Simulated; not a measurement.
# Vibrational modes of Cs₂O

Cs₂O in the trigonal space group R3̄m. Drawn are two of the zone-centre modes. The arrows give direction and relative size of each atom's displacement. Modes computed with LDA by linear response (a plane-wave cutoff of 420 eV and 9 × 9 × 9 k-points), at the computed lattice constants.

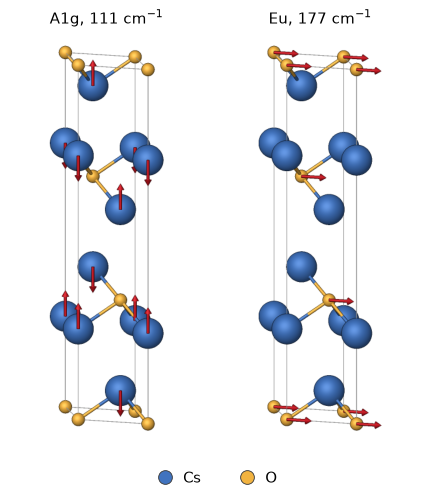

- The A1g mode at 111 cm⁻¹: only Cs atoms move. It absorbs no infrared light.
- The Eu mode at 177 cm⁻¹ is twofold, so the motion can also point elsewhere; in it O has 94 % of the kinetic energy. It absorbs infrared light.
- For polar vibrations these are the transverse frequencies; the longitudinal partner, which the crystal's own electric field lifts, lies higher.

Cost of the run (DFPT phonons, LDA, Cs2O, 3 atoms, k-mesh 9×9×9, cutoff 420 eV): 2.9 min of wall time on 2 threads of Arm Neoverse V2, shared host.
